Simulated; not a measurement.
# Density-of-states calculation, with input and output: Th2Ge

The run: density-of-states calculation of Th2Ge (I4/mcm, 6 atoms in the cell). Method and program: DFT PBEsol+U by linear response, scalar-relativistic, plane waves, PAW, no spin polarisation.

The structure derives from a Materials Project entry. It belongs to a series of runs on one base structure; here: U by linear-response. Figures and captions count atoms from 1; the log counts them from 0 in places.

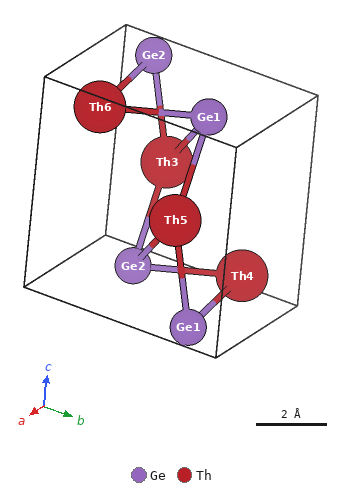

The structure (ball-and-stick view of the cell of the calculation, seen slightly off an axis; atoms are numbered from 1 in the order of the input).

**The input**
```yaml
crystal:
  lattice:
    - [-3.7017354877, 3.7017354877, 3.0490471068]
    - [3.7017354877, -3.7017354877, 3.0490471068]
    - [3.7017354877, 3.7017354877, -3.0490471068]
  atoms:
    - { symbol: Ge, position: [0.75, 0.75, 0.0] }
    - { symbol: Ge, position: [0.25, 0.25, 0.0] }
    - { symbol: Th, position: [0.1644114948, 0.3355885052, 0.5] }
    - { symbol: Th, position: [0.3355885052, 0.8355885052, 0.1711770104] }
    - { symbol: Th, position: [0.8355885052, 0.6644114948, 0.5] }
    - { symbol: Th, position: [0.6644114948, 0.1644114948, 0.8288229896] }
basis:
  ecutwfc: 420
  ecutrho_ratio: 4
kpoints:
  mp_grid: { grid: [6, 6, 6] }
hamiltonian:
  xc: pbesol
  hubbard:
    sites: [{ species: Th, l: f, u_eff: linear-response }]
    lr: { qmesh: [2, 2, 2] }
scf:
  occupations: { method: gaussian, width: 0.05 }
output:
  forces: true
  stress: true
  eigenvalues: true
  populations: true
  hubbard: { sites: [{ species: Th, l: f }] }
  dos: { projected: true, de: 0.02 }
  write_density: true
  write_potential: true
  elf: true
  volumetric_format: npy
```

Run on 8 threads of Arm Neoverse V1, 24 GiB of memory available, shared host.

Run as:
```bash
dft run input.yaml --threads 8 --pin off --max-ram 12288MiB --backend cpu --events-out ev --progress --plain --runs-dir out
```

**Output**
```
Warning: output.stress: scf.convergence.dr2_threshold = 1e-7 eV (the SCF's general default) is looser than the 6e-10 eV advised for a printed stress (1e-10 eV for each atom of the cell: 6). What an SCF threshold leaves in a stress goes as its square root, and in the free energy as the threshold itself, and one threshold admits the most on a small cell: of the crystals measured, under no hybrid functional and no lock of the moments, on runs that ended without the residual-converged pass, on stresses that held no estimate of that error, the worst erred by over 100 MPa in a component at 1e-7 eV an atom and by under 5 at 1e-10. Set scf.convergence.dr2_threshold to 6e-10 eV or tighter. The threshold is an SCF's pass mark: one that does not reach it within its budget of iterations ends unconverged, or closes short of it on a stop that the run arms, and scf.convergence.dr2_threshold's page says what that costs each kind of run
Ge: projections on atomic orbitals take those of the free atom [Ar] 3d10 4s2 4p2, of charge +0.00 (hamiltonian.pseudopotentials.projection_atoms); the dataset's partial waves leave at most 1.2e-6 of an orbital's norm unspanned inside its sphere
Th: projections on atomic orbitals take those of the free atom [Xe 4f14 5d10] 5f0 6s2 6p6 6d2 7s2, of charge +0.00 (hamiltonian.pseudopotentials.projection_atoms); the dataset's partial waves leave at most 9.8e-5 of an orbital's norm unspanned inside its sphere
Engine: dft, aarch64-unknown-linux-gnu
Pseudopotentials: kind: paw
Pseudopotential: Ge, paw, valence charge 14, recommended cutoff 420 eV (normal), Ge.paw
Pseudopotential: Th, paw, valence charge 12, recommended cutoff 420 eV (normal), Th.paw
Functional definition: PBEsol
  exchange = pbesol_x
  correlation = pbesol_c
davidson cushion auto → on  (block headroom 8 < Hubbard manifold empty extent 28; pin scf.eigensolver.cushion to override)
LR-U cycle 1: input U_eff = [0.000, 0.000, 0.000, 0.000] eV
Crystal: 6 atoms, lattice volume = 167.122 Å³
Basis set: ecut = 420 eV, 3227 PW (Γ), exchange–correlation on 90×90×90 points (8 copies of the dense FFT grid, shifted against one another)
Bands: 46, of which v1, the nominal top of the filled ones, is band 38 counted from 1 (37 counted from 0)
Symmetry: 16 space group operations
Space group: I4/mcm (ITA 140), of the structure as read, at distance tolerance 5.5e-5 Å
k-points: 30 of 216
Non-local potential: Ge, projectors of the file, l = 0: 2, l = 1: 2, l = 2: 3, l = 3: 1
Non-local potential: Th, projectors of the file, l = 0: 3, l = 1: 2, l = 2: 2, l = 3: 3
PAW form: soft (Blöchl's): semilocal exchange-correlation on the pseudo side does not see the compensation charge
PAW frozen core: Ge, regenerated for the run's functional, and the local potential with it (the file was generated under x = pbe(κ = 0.804, μ = 0.2195149727645171), c = pbe(β = 0.06672455060314922))
PAW frozen core: Th, regenerated for the run's functional, and the local potential with it (the file was generated under x = pbe(κ = 0.804, μ = 0.2195149727645171), c = pbe(β = 0.06672455060314922))
PAW one-centre angular grid: Ge, 590 points (default); XC on 64 Gauss nodes
PAW one-centre angular grid: Th, 590 points (default); XC on 64 Gauss nodes
Initial density: superposition of atomic densities (chi_scale 0.1, normalization cell, long waves of neutral atoms under a Hubbard term (reshape's long-wave potential 0.00 eV rms, cloud 3.26 Å wide))
Initial wavefunctions: pseudopotential atomic-orbital guess
Functional: x = pbesol(κ = 0.804, μ = 0.12345679012345678), c = pbesol(β = 0.046)
iter 1 solved again at ethr=8.53e-3 eV; its pass at ethr=1.00e-1 eV (dr2=6.48e0 eV) is discarded
SCF iter   1: F=—  HF=-60737.020811 eV  |F-HF|=—  |Δ(HF+E_count)|=         —  Δρ=4.05e-2  dr2=6.58e0  ethr=8.53e-3  ⟨swp⟩=3.3  Hψ=7856  notcnv=0
preconditioner: auto → Kerker (q_TF=auto, 2.393 Å⁻¹)  [metal: Δε(μ)=0.058 eV  Ē_g=13.790 eV  σ=0.050 eV  W_gap=0.47  n_scr=42 (ndim 8)  ℏωp=23.7 eV  f_vac=0.000  D(μ)=2.95/eV (n_scr^D=16)]
SCF iter   2: F=—  HF=-60735.569455 eV  |F-HF|=—  |Δ(HF+E_count)|=    1.45e0  Δρ=2.33e-2  dr2=2.41e0  ethr=8.53e-3  ⟨swp⟩=2.2  Hψ=3066  notcnv=0  defer=1
iter 3 solved again at ethr=1.01e-4 eV; its pass at ethr=3.17e-3 eV (dr2=7.70e-2 eV) is discarded
SCF iter   3: F=—  HF=-60735.066132 eV  |F-HF|=—  |Δ(HF+E_count)|=   5.03e-1  Δρ=7.22e-3  dr2=7.28e-2  ethr=1.01e-4  ⟨swp⟩=7.3  Hψ=9290  notcnv=0  defer=5
SCF iter   4: F=—  HF=-60735.014050 eV  |F-HF|=—  |Δ(HF+E_count)|=   5.21e-2  Δρ=2.74e-3  dr2=2.09e-2  ethr=9.57e-5  ⟨swp⟩=4.7  Hψ=4445  notcnv=0  defer=6
SCF iter   5: F=—  HF=-60735.014771 eV  |F-HF|=—  |Δ(HF+E_count)|=   7.21e-4  Δρ=1.31e-3  dr2=8.20e-3  ethr=2.75e-5  ⟨swp⟩=5.3  Hψ=4503  notcnv=0  defer=3
SCF iter   6: F=—  HF=-60735.012645 eV  |F-HF|=—  |Δ(HF+E_count)|=   2.13e-3  Δρ=4.31e-4  dr2=9.90e-4  ethr=1.08e-5  ⟨swp⟩=3.6  Hψ=3147  notcnv=0  defer=2
SCF iter   7: F=—  HF=-60735.012579 eV  |F-HF|=—  |Δ(HF+E_count)|=   6.67e-5  Δρ=8.52e-5  dr2=1.51e-5  ethr=1.30e-6  ⟨swp⟩=5.0  Hψ=3634  notcnv=0
SCF iter   8: F=—  HF=-60735.012596 eV  |F-HF|=—  |Δ(HF+E_count)|=   1.71e-5  Δρ=3.69e-5  dr2=1.91e-6  ethr=1.98e-8  ⟨swp⟩=6.2  Hψ=5403  notcnv=0
SCF iter   9: F=—  HF=-60735.012595 eV  |F-HF|=—  |Δ(HF+E_count)|=   7.25e-7  Δρ=1.15e-5  dr2=3.57e-7  ethr=2.51e-9  ⟨swp⟩=5.5  Hψ=4317  notcnv=0
SCF iter  10: F=—  HF=-60735.012595 eV  |F-HF|=—  |Δ(HF+E_count)|=   1.14e-7  Δρ=3.10e-6  dr2=3.06e-8  ethr=4.70e-10  ⟨swp⟩=4.1  Hψ=3749  notcnv=0
SCF iter  11: F=—  HF=-60735.012595 eV  |F-HF|=—  |Δ(HF+E_count)|=   4.51e-9  Δρ=7.35e-7  dr2=6.03e-10  ethr=4.02e-11  ⟨swp⟩=5.5  Hψ=3842  notcnv=0
SCF iter  12: F=—  HF=-60735.012595 eV  |F-HF|=—  |Δ(HF+E_count)|=  5.09e-10  Δρ=2.14e-7  dr2=1.31e-10  ethr=1.00e-12  ⟨swp⟩=5.9  Hψ=4965  notcnv=0
SCF iter  13: F=-60735.012595 eV  HF=-60735.012595 eV  |F-HF|=1.46e-11  |Δ(HF+E_count)|=  2.91e-11  Δρ=4.71e-8  dr2=9.54e-12  ethr=1.00e-12  ⟨swp⟩=2.1  Hψ=2832  notcnv=0
SCF 1 converged in 13 iterations: F = -60735.012595 eV  dr2 = 9.54e-12
  greatest PAW one-centre occupation: 0.998 electrons in one spin orbital (limit 2), on the Ge atom at site 1 (counted from 0), in its partial waves of l = 2
LR-U reference ψ shed before the perturbed-orbit SCFs — 0.07 GiB of wavefunction and exchange-operator storage released
NSCF: frozen V_eff on 30 k-points
NSCF: frozen V_eff on 224 k-points
DFPT response loops at q = (0, -0.5, 0) (fractional): preconditioner auto → Kerker (q_TF=auto, 2.393 Å⁻¹) (partly filled bands, converged f_vac=0.000); β = 1.00, the filter's whole step (`scf.mixing.beta` (0.50) is not read by the response loops under this deck's `scf.mixing.preconditioner`; to damp them name `kerker` or `kerker_dos`, under which they read `scf.mixing.beta`, and type it under 1.00, their step now; both keys bind the ground state too); Broyden in place of MSR1
NSCF: frozen V_eff on 136 k-points
DFPT response loops at q = (0, 0, -0.5) (fractional): mixed as the last ones told, above
NSCF: frozen V_eff on 46 k-points
DFPT response loops at q = (0, 0, 0) (fractional): mixed as the last ones told, above
NSCF: frozen V_eff on 92 k-points
DFPT response loops at q = (-0.5, -0.5, -0.5) (fractional): mixed as the last ones told, above
LR-U cycle 1: largest |computed − input| of the U and V asked for = 1.8866 eV
LR-U result after 1 cycle(s), on the 2×2×2 q mesh at shift [0, 0, 0]:
  orbit [2, 3, 4, 5]: n₀ = 0.4229, χ₀ = -0.2486 eV⁻¹, χ = -0.1692 eV⁻¹, U = 1.887 eV (written back: yes)
  q = [0.0000, 0.0000, 0.0000], weight 0.1250: sites [2] shifted on 46 pairs of k-points with 46 bands, 6 passes, the loops' stops and last bands leave some 7.5e-5 eV⁻¹ in χ
  q = [0.0000, 0.0000, -0.5000], weight 0.2500: sites [2, 3] shifted on 68 pairs of k-points with 46 bands, 12 passes, the loops' stops and last bands leave some 6.7e-5 eV⁻¹ in χ
  q = [0.0000, -0.5000, 0.0000], weight 0.5000: sites [2] shifted on 112 pairs of k-points with 46 bands, 6 passes, the loops' stops and last bands leave some 7.1e-5 eV⁻¹ in χ
  q = [-0.5000, -0.5000, -0.5000], weight 0.1250: sites [2] shifted on 46 pairs of k-points with 46 bands, 6 passes, the loops' stops and last bands leave some 6.5e-5 eV⁻¹ in χ
SCF iter   1: F=—  HF=-60735.832987 eV  |F-HF|=—  |Δ(HF+E_count)|=         —  Δρ=4.29e-2  dr2=6.49e0  ethr=3.10e-3  ⟨swp⟩=5.9  Hψ=6227  notcnv=0
preconditioner: auto → Resta (q_TF=auto, 2.393 Å⁻¹)  ε∞=3.8  [insulator: Δε(μ)=0.076 eV  Ē_g=14.190 eV  σ=0.050 eV  W_gap=0.69  n_scr=42 (ndim 8)  ℏωp=23.7 eV  f_vac=0.000  D(μ)=1.80/eV (n_scr^D=12)  ε∞_Penn≈3.8]
SCF iter   2: F=—  HF=-60734.026812 eV  |F-HF|=—  |Δ(HF+E_count)|=    1.81e0  Δρ=1.77e-2  dr2=6.54e-1  ethr=3.10e-3  ⟨swp⟩=3.2  Hψ=2957  notcnv=0  defer=76
SCF iter   3: F=—  HF=-60733.752904 eV  |F-HF|=—  |Δ(HF+E_count)|=   2.74e-1  Δρ=8.09e-3  dr2=1.14e-1  ethr=8.60e-4  ⟨swp⟩=3.0  Hψ=2949  notcnv=0  defer=76
SCF iter   4: F=—  HF=-60733.707694 eV  |F-HF|=—  |Δ(HF+E_count)|=   4.52e-2  Δρ=1.92e-3  dr2=4.28e-3  ethr=1.50e-4  ⟨swp⟩=3.3  Hψ=2651  notcnv=0  defer=76
SCF iter   5: F=—  HF=-60733.707927 eV  |F-HF|=—  |Δ(HF+E_count)|=   2.33e-4  Δρ=5.46e-4  dr2=2.91e-4  ethr=5.63e-6  ⟨swp⟩=2.0  Hψ=2406  notcnv=0  defer=76
SCF iter   6: F=—  HF=-60733.708017 eV  |F-HF|=—  |Δ(HF+E_count)|=   9.02e-5  Δρ=6.14e-5  dr2=4.62e-6  ethr=3.83e-7  ⟨swp⟩=2.3  Hψ=2378  notcnv=0  defer=76
SCF iter   7: F=—  HF=-60733.708058 eV  |F-HF|=—  |Δ(HF+E_count)|=   4.10e-5  Δρ=1.05e-5  dr2=1.64e-7  ethr=6.07e-9  ⟨swp⟩=2.0  Hψ=2399  notcnv=0  defer=76
SCF iter   8: F=-60733.708058 eV  HF=-60733.708058 eV  |F-HF|=5.33e-9  |Δ(HF+E_count)|=   2.09e-8  Δρ=1.92e-6  dr2=6.23e-9  ethr=1.32e-10  ⟨swp⟩=19.3  Hψ=11388  notcnv=0
SCF 2 converged in 8 iterations: F = -60733.708058 eV  dr2 = 6.23e-9
SCF converged after 8 iterations
Free energy (F): -60733.708058 eV
Harris-Foulkes:  -60733.708058 eV  (|F-HF|=5.33e-9)
Internal energy: -60733.705232 eV  (E = F + TS)
E sigma→0 (E₀):  -60733.706645 eV
Entropy (-TS):   -0.002826 eV (-0.471 meV/atom)
Fermi energy:    14.374073 eV
--- Per-component energies (eV) ---
  E_band       = -188.602555
  E_kinetic    = 1119.172375
  E_local      = -6290.500524  (includes V_loc(G=0)·N_el)
  E_nonlocal   = 1462.215840
  E_hartree    = 2585.353250
  E_xc         = -1698.429481
  E_vxc        = -846.461708  (∫ρ·V_xc dr)
  E_hubbard    = 1.094906  (on-site DFT+U / exact-exchange correction)
  E_vhub       = 1.068694  (the Hubbard potential's part of the band-sum identity)
  E_paw        = -51443.789429  (= ΣΔE_a)
  E_vpaw       = -804.804523  (= ΣTr[D̂ρ^β])
  E_aug_tail   = 0.000551  (compensation charges beyond the density's cutoff)
  E_ewald      = -6471.207908
  E_core_change = 2.385187  (= ΣΔE_core)
  E_smearing   = -0.002826  (= −TS)
  E_closure    = -0.000000  (closes the sum)
  Σ components = -60733.708058   (vs F -60733.708058, Δ=0.00e0)
--- Forces (eV/Å), atoms counted from 1 ---
  atom   1  Ge    -0.00000000     0.00000000     0.00000000
  atom   2  Ge     0.00000000     0.00000000     0.00000000
  atom   3  Th    -0.00201467     0.00201467    -0.00000000
  atom   4  Th    -0.00201467    -0.00201467     0.00000000
  atom   5  Th     0.00201467    -0.00201467     0.00000000
  atom   6  Th     0.00201467     0.00201467     0.00000000
  max |Σ_I F_I| component: 2.08e-17 eV/Å
--- Stress (GPa, compression-positive) ---
       -1.650397      -0.000000      -0.000000
       -0.000000      -1.650397      -0.000000
       -0.000000      -0.000000      -1.803682
  P = ⅓ Tr σ = -1.7015 GPa (-17.015 kbar)
--- Band table (eV; the first three rows and the last of 30) ---
  k-point 0: bands = ["-25.4785", "-25.3768", "-25.2888", "-25.2888", "-9.4668", "-9.4351", "-9.4351", "-9.4039", "-9.4039", "-9.3866", "-9.3574", "-9.3546", "-9.3530", "-9.3490", "-3.8266", "-3.6347", "-3.6347", "-3.6214", "-3.5426", "-3.5426", "-3.2842", "-3.0553", "-2.9532", "-2.5330", "-2.5330", "-2.4571", "4.7829", "6.8793", "11.4420", "11.7206", "12.0725", "12.0725", "13.5628", "13.5719", "13.5719", "13.7915", "13.7915", "14.2330", "15.0958", "15.6891", "16.0374", "16.0886", "16.2204", "16.2204", "16.2733", "16.3947"]
  k-point 1: bands = ["-25.4694", "-25.3778", "-25.2979", "-25.2888", "-9.4667", "-9.4367", "-9.4349", "-9.4041", "-9.4039", "-9.3869", "-9.3577", "-9.3541", "-9.3534", "-9.3488", "-3.8078", "-3.7253", "-3.6971", "-3.6379", "-3.5407", "-3.3770", "-3.2311", "-3.0054", "-2.9663", "-2.6483", "-2.5331", "-2.4752", "4.9732", "7.0044", "10.9894", "11.3201", "12.4482", "12.6593", "13.0562", "13.1874", "13.3003", "13.7473", "13.9021", "14.2967", "15.0774", "15.5566", "15.7567", "15.9127", "15.9629", "16.2345", "16.2722", "16.5570"]
  k-point 2: bands = ["-25.4484", "-25.3777", "-25.3209", "-25.2888", "-9.4667", "-9.4397", "-9.4345", "-9.4044", "-9.4039", "-9.3873", "-9.3585", "-9.3543", "-9.3530", "-9.3484", "-3.7922", "-3.7810", "-3.7009", "-3.6443", "-3.4917", "-3.3064", "-3.2273", "-3.0425", "-2.8319", "-2.7957", "-2.5425", "-2.5339", "5.3802", "7.2908", "10.5336", "10.8642", "12.1729", "12.3124", "12.8628", "13.1691", "13.3691", "13.6790", "14.1046", "14.1748", "15.0029", "15.3906", "15.7530", "15.8595", "16.1344", "16.1586", "16.2495", "16.4842"]
  k-point 29: bands = ["-25.3735", "-25.3735", "-25.3465", "-25.3465", "-9.4666", "-9.4403", "-9.4403", "-9.4045", "-9.4045", "-9.3884", "-9.3607", "-9.3566", "-9.3502", "-9.3475", "-4.1228", "-3.8818", "-3.8610", "-3.3205", "-3.3153", "-3.3153", "-3.1300", "-2.8614", "-2.7917", "-2.7917", "-2.6443", "-2.6443", "6.3028", "7.9616", "9.8348", "10.9114", "10.9114", "11.9270", "11.9270", "13.0498", "13.6379", "13.7911", "14.1809", "14.1809", "14.5974", "14.7904", "14.8756", "15.6335", "15.6416", "15.6416", "15.8803", "15.8803"]
Occupation matrices written to [file]
--- Löwdin populations: 6 sites ---
  site symbol       q [e]
     0     Ge     14.1624
     1     Ge     14.1624
     2     Th     11.8908
     3     Th     11.8908
     4     Th     11.8908
     5     Th     11.8908
  spilling = 0.001475 (of n_electrons = 76.000000)
--- Occupation matrices: 4 shells (run DFT+U table (all-electron-ortho-atomic); ε = 3.31e-4) ---
  Th2 f_5F: site group C2v (mm2)
  Th2 f_5F -      Tr n = 0.1486  λ = 0.010 0.018 0.020 0.020 0.020 0.030 0.032  [xz2 0.49 A1(1.00) | xz2 0.43 B2(1.00) | 3× z(x2-y2) 0.33 A1(0.33) | xyz 0.60 B1(1.00) | z3 0.60 B1(1.00)]
  Th3 f_5F: site group C2v (mm2)
  Th3 f_5F -      Tr n = 0.1486  λ = 0.010 0.018 0.020 0.020 0.020 0.030 0.032  [xz2 0.49 A1(1.00) | xz2 0.43 B2(1.00) | 3× z(x2-y2) 0.33 A1(0.33) | xyz 0.60 B1(1.00) | z3 0.60 B1(1.00)]
  Th4 f_5F: site group C2v (mm2)
  Th4 f_5F -      Tr n = 0.1486  λ = 0.010 0.018 0.020 0.020 0.020 0.030 0.032  [xz2 0.49 A1(1.00) | xz2 0.43 B2(1.00) | 3× z(x2-y2) 0.33 A1(0.33) | xyz 0.60 B1(1.00) | z3 0.60 B1(1.00)]
  Th5 f_5F: site group C2v (mm2)
  Th5 f_5F -      Tr n = 0.1486  λ = 0.010 0.018 0.020 0.020 0.020 0.030 0.032  [xz2 0.49 A1(1.00) | xz2 0.43 B2(1.00) | 3× z(x2-y2) 0.33 A1(0.33) | xyz 0.60 B1(1.00) | z3 0.60 B1(1.00)]
  Tr n, λ and their labels are of the run-group-symmetrised matrices; stabiliser: 32 of 32 elements of G0×{1,Θ} (closed), max defect 9.4e-17 at τ = 7.0e-5
```

**File populations.tsv**
```
# site	symbol	l	j	q
# orbitals = lowdin
# n_electrons = 76.000000
# spilling = 0.001475
# projection_atom_Ge: [Ar] 3d10 4s2 4p2
# projection_atom_Th: [Xe 4f14 5d10] 5f0 6s2 6p6 6d2 7s2
0	Ge	0_4S	-	1.363669
0	Ge	1_4P	-	2.803225
0	Ge	2_3D	-	9.995516
1	Ge	0_4S	-	1.363669
1	Ge	1_4P	-	2.803225
1	Ge	2_3D	-	9.995516
2	Th	0_6S	-	1.913970
2	Th	0_7S	-	0.613996
2	Th	1_6P	-	5.908619
2	Th	2_6D	-	3.154068
2	Th	3_5F	-	0.300119
3	Th	0_6S	-	1.913970
3	Th	0_7S	-	0.613996
3	Th	1_6P	-	5.908619
3	Th	2_6D	-	3.154068
3	Th	3_5F	-	0.300119
4	Th	0_6S	-	1.913970
4	Th	0_7S	-	0.613996
4	Th	1_6P	-	5.908619
4	Th	2_6D	-	3.154068
4	Th	3_5F	-	0.300119
5	Th	0_6S	-	1.913970
5	Th	0_7S	-	0.613996
5	Th	1_6P	-	5.908619
5	Th	2_6D	-	3.154068
5	Th	3_5F	-	0.300119
```

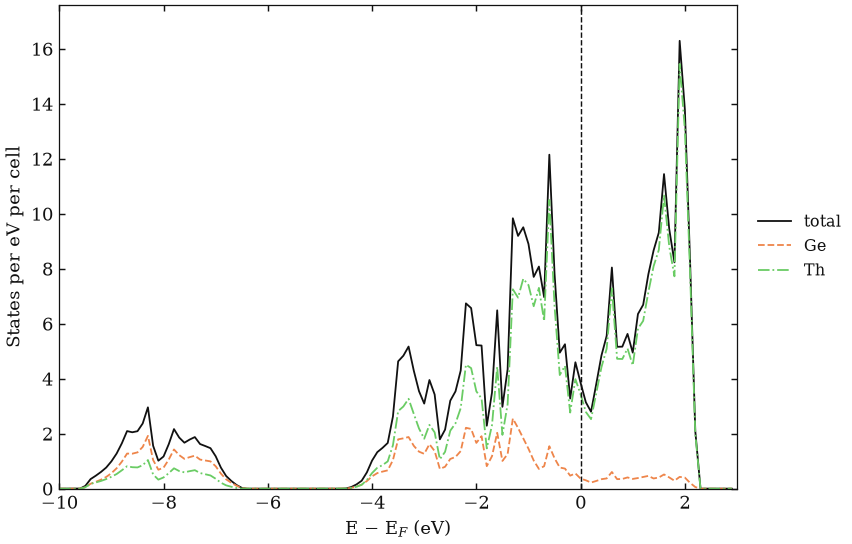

Density of states (projected on Löwdin-orthogonalised atomic shells), with energies from the Fermi level. There are states at the Fermi level: a metal at this level of theory.

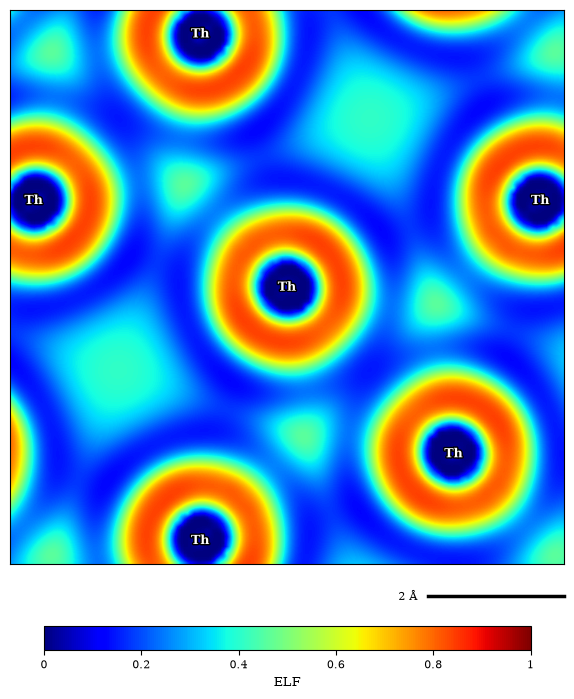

Electron localisation function on the (001) plane of the conventional cell. Atoms in the plane: Th. The strong features right at Th lie inside the PAW spheres (semicore, d or f shells) and say nothing about bonding. Core electrons are frozen (PAW), so the fields are smoothed inside the atomic spheres.

**Key numbers**

```json
{"quantity": "outcome", "value": "converged"}
{"quantity": "space group (tolerance 0.01 Å)", "value": "I4/mcm (140)"}
{"quantity": "electrons treated", "value": "76"}
{"quantity": "free energy", "value": "−60733.7081 eV"}
{"quantity": "Fermi energy", "value": "14.374 eV"}
{"quantity": "gap on the k-point mesh", "value": "none (metallic)"}
{"quantity": "pressure", "value": "−1.70 GPa"}
{"quantity": "largest force (length of the vector)", "value": "0.003 eV/Å"}
{"quantity": "wall time", "value": "1.9 min (CPU time 15 min)"}
{"quantity": "peak memory", "value": "2.6 GiB"}
```

**Remarks**

Warnings of the run: the SCF threshold is looser than advised for the printed stress. Spin–orbit coupling is left out, which matters for Th.
